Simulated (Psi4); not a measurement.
**CH2Cl2 (SMILES ClCCl): a chain of runs**

Aim: a geometry optimisation (B97-3c/def2-mTZVP), then vibrational wavenumbers, then a single-point energy (MP2/def2-TZVPP) of CH2Cl2. 

The results are computed with Psi4 1.11.

**Experimental background.**

From NIST CCCBDB, for the gas: dipole moment 1.6 D.

How close the calculation comes is told below.

**1. The system as given**

The species is CH2Cl2 (5 atoms), meant as a singlet with charge 0. SMILES: `ClCCl`. All atoms were displaced at random from a relaxed shape. The run starts from this shape.

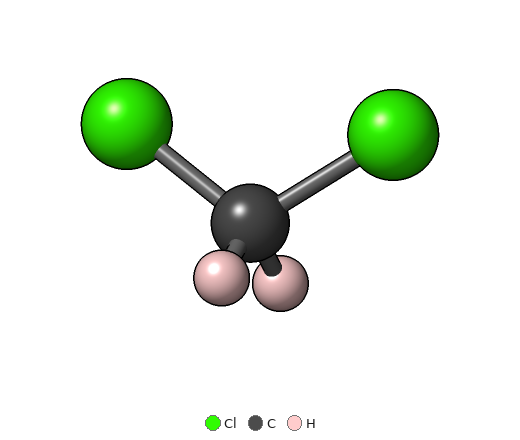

Viewed from a chosen angle; chlorine green, carbon dark grey, hydrogen pink.

**2. A geometry optimisation at B97-3c/def2-mTZVP (density fitting) (run 1)**

Contents of input.dat:

```
memory 1600 mb

molecule system {
  Cl     1.658802    -0.364267     0.254807
  C     -0.111966    -0.058327     0.141143
  Cl    -0.472803     1.243039    -0.962835
  H     -0.490812    -1.041077    -0.345326
  H     -0.567722     0.077189     0.960985
  symmetry c1
}

set {
  geom_maxiter 60
}

e_tot, wfn = opt('b97-3c', return_wfn=True)
print_variables()
```

Started as:

```console
$ psi4 -n 1 input.dat output.dat
```

output.dat:

```text
[...]
  Running in c1 symmetry.
[...]
  Nuclear repulsion =  134.874479148248270
[...]
  Multiplicity = 1
[...]
  Nalpha       = 21
  Nbeta        = 21
[...]
    Number of basis functions: 69
[...]
   @DF-RKS iter   1:  -959.36741697147443    5.09788e-02   9.16854e-03 DIIS/ADIIS
[...]
   @DF-RKS iter   7:  -959.57547343913404   -3.41061e-13   4.85422e-09 DIIS
[...]
    Orbital Energies [Eh]
    ---------------------
    Doubly Occupied:
       1A   -100.647890     2A   -100.647781     3A    -10.021484
       4A     -9.233697     5A     -9.233580     6A     -7.070022
       7A     -7.069906     8A     -7.057485     9A     -7.057368
      10A     -7.056774    11A     -7.056660    12A     -0.831134
      13A     -0.758807    14A     -0.612905    15A     -0.454449
      16A     -0.421732    17A     -0.410002    18A     -0.293674
      19A     -0.288506    20A     -0.275614    21A     -0.269910
[...]
  @DF-RKS Final Energy:  -959.57547343913404
   => Energetics <=
    Nuclear Repulsion Energy =            132.8710560906002627
    One-Electron Energy =               -1588.0157655762047852
    Two-Electron Energy =                 558.0982669459410772
    DFT Exchange-Correlation Energy =     -62.5117273673933838
    Empirical Dispersion Energy =          -0.0173035320771296
    VV10 Nonlocal Energy =                  0.0000000000000000
    Total Energy =                       -959.5754734391340435
[...]
 Multipole Moments:
 ------------------------------------------------------------------------------------
     Multipole            Electronic (a.u.)      Nuclear  (a.u.)        Total (a.u.)
 ------------------------------------------------------------------------------------
 L = 1.  Multiply by 2.5417464519 to convert [e a0] to [Debye]
 Dipole X            :          1.5704697           -2.0615324           -0.4910628
 Dipole Y            :          1.3054625           -1.7117322           -0.4062697
 Dipole Z            :         -0.9793738            1.2841196            0.3047458
 Magnitude           :                                                    0.7064472
[...]
  -Total Gradient:
     Atom            X                  Y                   Z
    ------   -----------------  -----------------  -----------------
       1        0.000092637794    -0.000028237008     0.000017301675
       2       -0.000159097772     0.000056083128    -0.000086532094
       3        0.000012412858    -0.000017812066     0.000055088590
       4        0.000034823186    -0.000021918769     0.000046446013
       5        0.000009193522     0.000002588329    -0.000025257203
[...]
```

On the terminal:

```text
Optimizer: Optimization complete!
```

Wall time 33 s (1 thread of Intel Xeon Platinum 8259CL at 2.50GHz (Skylake/Cascade Lake), shared host); peak memory 0.45 GiB.

Steps, from the record of the run:

| step | energy from the first frame kept (eV) | largest force (eV/Å) |
| --- | --- | --- |
| 0 | 0.0000 | 8.5647 |
| 1 | -0.5399 | 1.7189 |
| 2 | -0.5798 | 0.3225 |
| 3 | -0.5840 | 0.1237 |
| 4 | -0.5842 | 0.0558 |
| 5 | -0.5842 | 0.0325 |
| 6 | -0.5843 | 0.0097 |

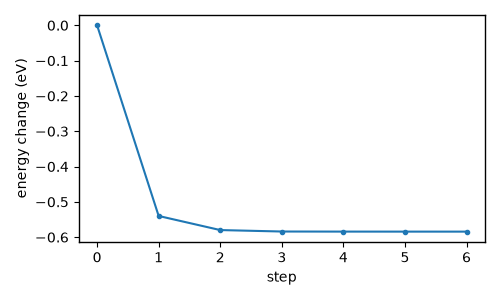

Energy along the run.

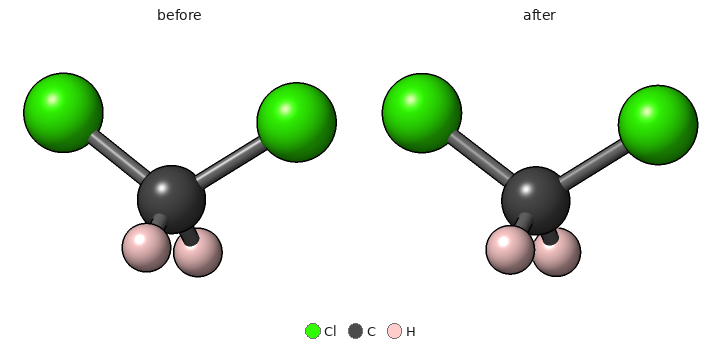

Before and after, at one scale.

After the run. Bond lengths: Cl1–C2 1.791 Å, C2–Cl3 1.790 Å, C2–H4 1.080 Å, C2–H5 1.080 Å. Angles: Cl1–C2–Cl3 113.3°, Cl1–C2–H4 107.9°, Cl1–C2–H5 107.9°, Cl3–C2–H4 108.0°, Cl3–C2–H5 107.9°, H4–C2–H5 112.0°.

**3. The harmonic vibrations at B97-3c/def2-mTZVP (density fitting) (run 2)**

Contents of ch2cl2.sdf:

```

     RDKit          3D

  5  4  0  0  0  0  0  0  0  0999 V2000
    1.6660   -0.3604    0.3045 Cl  0  0  0  0  0  0  0  0  0  0  0  0
   -0.0940   -0.1179    0.0806 C   0  0  0  0  0  0  0  0  0  0  0  0
   -0.4871    1.2587   -0.9937 Cl  0  0  0  0  0  0  0  0  0  0  0  0
   -0.4984   -1.0149   -0.3655 H   0  0  0  0  0  0  0  0  0  0  0  0
   -0.5275    0.0824    1.0497 H   0  0  0  0  0  0  0  0  0  0  0  0
  2  1  1  0
  3  2  1  0
  4  2  1  0
  5  2  1  0
M  END
$$$$
```

Contents of job.py:

```python
import psi4
from rdkit import Chem

psi4.set_memory('1600 MB')
psi4.set_num_threads(1)
psi4.core.set_output_file('psi4.out', False)

rd = Chem.SDMolSupplier('ch2cl2.sdf', removeHs=False, sanitize=False)[0]
xyz = rd.GetConformer().GetPositions()
atoms = '\n'.join(f'{a.GetSymbol()} {x:.4f} {y:.4f} {z:.4f}' for a, (x, y, z) in zip(rd.GetAtoms(), xyz))
m = psi4.geometry('0 1\n' + atoms + '\nsymmetry c1')

options = {'reference': 'rks', 't': 600.0, 'rotational_symmetry_number': 2}
psi4.set_options(options)

result, w = psi4.frequency("b97-3c", molecule=m, return_wfn=True)
print(f'total energy {result:.8f} hartree = {result * 27.211386:.5f} eV')
print('wavenumbers / cm^-1:', w.frequencies().np.round(1))
for k in ('ZPVE', 'ENTHALPY', 'GIBBS FREE ENERGY'):
    print(f'{k}: {psi4.variable(k):.8f} Eh')
```

Started as:

```console
$ python job.py
```

psi4.out:

```text
[...]
  Running in c1 symmetry.
[...]
  Nuclear repulsion =  132.870227178461761
[...]
  Multiplicity = 1
[...]
  Nalpha       = 21
  Nbeta        = 21
[...]
    Number of basis functions: 69
[...]
   @DF-RKS iter   1:  -959.41242140723830   -2.31111e-02   8.56958e-03 ADIIS/DIIS
[...]
   @DF-RKS iter  11:  -959.57547063341440   -1.95541e-11   5.17571e-09 DIIS
[...]
  @DF-RKS Final Energy:  -959.57547063341440
   => Energetics <=
    Nuclear Repulsion Energy =            132.8809759915063466
    One-Electron Energy =               -1588.0342008958164115
    Two-Electron Energy =                 558.1076691626496995
    DFT Exchange-Correlation Energy =     -62.5125868304964243
    Empirical Dispersion Energy =          -0.0173280612576408
    VV10 Nonlocal Energy =                  0.0000000000000000
    Total Energy =                       -959.5754706334143975
[...]
  -Total Gradient:
     Atom            X                  Y                   Z
    ------   -----------------  -----------------  -----------------
       1        0.000120559843    -0.000033233327     0.000001557923
       2       -0.000679492025    -0.000124893621     0.000513575431
       3        0.000020302038     0.000054029674     0.000103386261
       4        0.000195812953     0.000351465556     0.000446879553
       5        0.000332654916    -0.000256805226    -0.001058126458
[...]
  ==> Harmonic Vibrational Analysis <==
[...]
  Freq [cm^-1]                 275.9635            685.6680            687.9838
[...]
  IR activ [km/mol]             0.4264             28.5479             166.4945
[...]
  Freq [cm^-1]                 901.9877           1171.7100           1295.3999
[...]
  IR activ [km/mol]             2.3082              0.0001             58.6866
[...]
  Freq [cm^-1]                1466.8292           3092.5250           3173.2705
[...]
  IR activ [km/mol]             0.0834             12.9713              1.5559
[...]
  Total E_0, Enthalpy at 0 [K]                                                         -959.54642374 [Eh]
[...]
  Total H, Enthalpy at  600.00 [K]                                                     -959.53461712 [Eh]
[...]
  Total G, Gibbs energy at  600.00 [K]                                                 -959.60638084 [Eh]
[...]
```

The script printed:

```text
Warning: used thermodynamics relations inappropriate for low-frequency modes: ['275.9635']
total energy -959.57547342 hartree = -26111.37860 eV
wavenumbers / cm^-1: [ 276.   685.7  688.   902.  1171.7 1295.4 1466.8 3092.5 3173.3]
ZPVE: 0.02904968 Eh
ENTHALPY: -959.53461712 Eh
GIBBS FREE ENERGY: -959.60638084 Eh
```

Wall time 2 min (1 thread of Intel Xeon Platinum 8259CL at 2.50GHz (Skylake/Cascade Lake), shared host); peak memory 0.47 GiB.

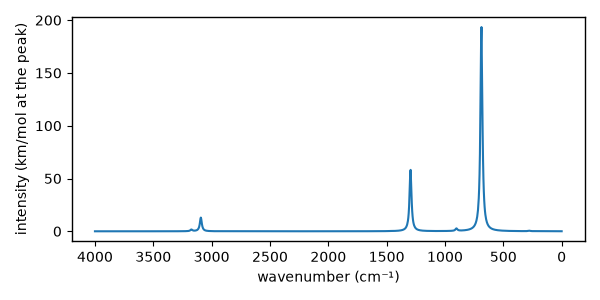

Harmonic infrared spectrum, unscaled, lines broadened by 10 cm⁻¹.

**4. The energy at MP2/def2-TZVPP (density fitting, density fitting for correlation) (run 3)**

Contents of input.dat:

```
memory 1.6 GB

molecule molecule1 {
  0 1
  Cl     3.14826294    -0.68100249     0.57543861
  C     -0.17759079    -0.22275903     0.15235350
  Cl    -0.92048937     2.37854725    -1.87790211
  H     -0.94192643    -1.91779234    -0.69068545
  H     -0.99691179     0.15571910     1.98358126
  units bohr
  symmetry c1
}

set basis def2-TZVPP
set num_frozen_docc 11

result = energy("mp2")
```

Started as:

```console
$ psi4 -n 1 input.dat output.dat
```

output.dat:

```text
[...]
  Running in c1 symmetry.
[...]
  Nuclear repulsion =  132.871048495461366
[...]
  Multiplicity = 1
[...]
  Nalpha       = 21
  Nbeta        = 21
[...]
    Number of basis functions: 143
[...]
   @DF-RHF iter   1:  -958.03247159532430   -2.89537e-01   1.75715e-03 DIIS/ADIIS
[...]
   @DF-RHF iter  11:  -958.06274146338080   -5.57066e-12   3.44322e-09 DIIS
[...]
    Orbital Energies [Eh]
    ---------------------
    Doubly Occupied:
       1A   -104.845340     2A   -104.845238     3A    -11.366527
       4A    -10.572989     5A    -10.572879     6A     -8.039854
       7A     -8.039743     8A     -8.038285     9A     -8.038202
      10A     -8.038176    11A     -8.038093    12A     -1.184040
      13A     -1.093252    14A     -0.898315    15A     -0.675918
      16A     -0.610411    17A     -0.580690    18A     -0.472853
      19A     -0.468944    20A     -0.448110    21A     -0.446714
[...]
  @DF-RHF Final Energy:  -958.06274146338080
   => Energetics <=
    Nuclear Repulsion Energy =            132.8710484954613662
    One-Electron Energy =               -1587.2384361445006107
    Two-Electron Energy =                 496.3046461856584983
    Total Energy =                       -958.0627414633808030
[...]
 Multipole Moments:
 ------------------------------------------------------------------------------------
     Multipole            Electronic (a.u.)      Nuclear  (a.u.)        Total (a.u.)
 ------------------------------------------------------------------------------------
 L = 1.  Multiply by 2.5417464519 to convert [e a0] to [Debye]
 Dipole X            :          1.5453707           -2.0615321           -0.5161614
 Dipole Y            :          1.2845687           -1.7117325           -0.4271638
 Dipole Z            :         -0.9637167            1.2841198            0.3204031
 Magnitude           :                                                    0.7426639
[...]
```

Wall time 3.9 s (1 thread of Intel Xeon Platinum 8259CL at 2.50GHz (Skylake/Cascade Lake), shared host); peak memory 0.27 GiB.

**5. What came out**

| quantity | value |
| --- | --- |
| run 1, B97-3c/def2-mTZVP: total energy at the end | -959.57547 Eh |
| run 1, B97-3c/def2-mTZVP: dipole moment | 1.80 D |
| run 1, B97-3c/def2-mTZVP: HOMO energy | -7.34 eV |
| run 1, B97-3c/def2-mTZVP: LUMO energy | -1.21 eV |
| run 1, B97-3c/def2-mTZVP: HOMO–LUMO gap | 6.14 eV |
| run 2, B97-3c/def2-mTZVP: lowest harmonic wavenumber | 276 cm⁻¹ |
| run 2, B97-3c/def2-mTZVP: highest harmonic wavenumber | 3173 cm⁻¹ |
| run 2, B97-3c/def2-mTZVP: zero-point energy | 76.3 kJ/mol |
| run 2, B97-3c/def2-mTZVP: ideal-gas entropy at 600 K (symmetry number 2 as used) | 75.1 cal/(mol K) |
| run 3, MP2/def2-TZVPP: total energy | -958.61633 Eh |
| run 3, MP2/def2-TZVPP: HOMO energy (Hartree–Fock orbitals) | -12.16 eV |
| run 3, MP2/def2-TZVPP: LUMO energy (Hartree–Fock orbitals) | 3.56 eV |
| run 3, MP2/def2-TZVPP: HOMO–LUMO gap (Hartree–Fock orbitals) | 15.72 eV |
| run 3, MP2/def2-TZVPP: correlation energy (11 core orbitals frozen) | -553.6 mEh |

In words: The optimisation (run 1, B97-3c/def2-mTZVP) took 7 steps and changed the energy by -0.584 eV. At B97-3c/def2-mTZVP: The measured dipole moment is 1.60 D (NIST CCCBDB); the computed value is 0.20 D (12 %) too high. All 9 modes (run 2, B97-3c/def2-mTZVP) are real, so the shape is a minimum at this level.
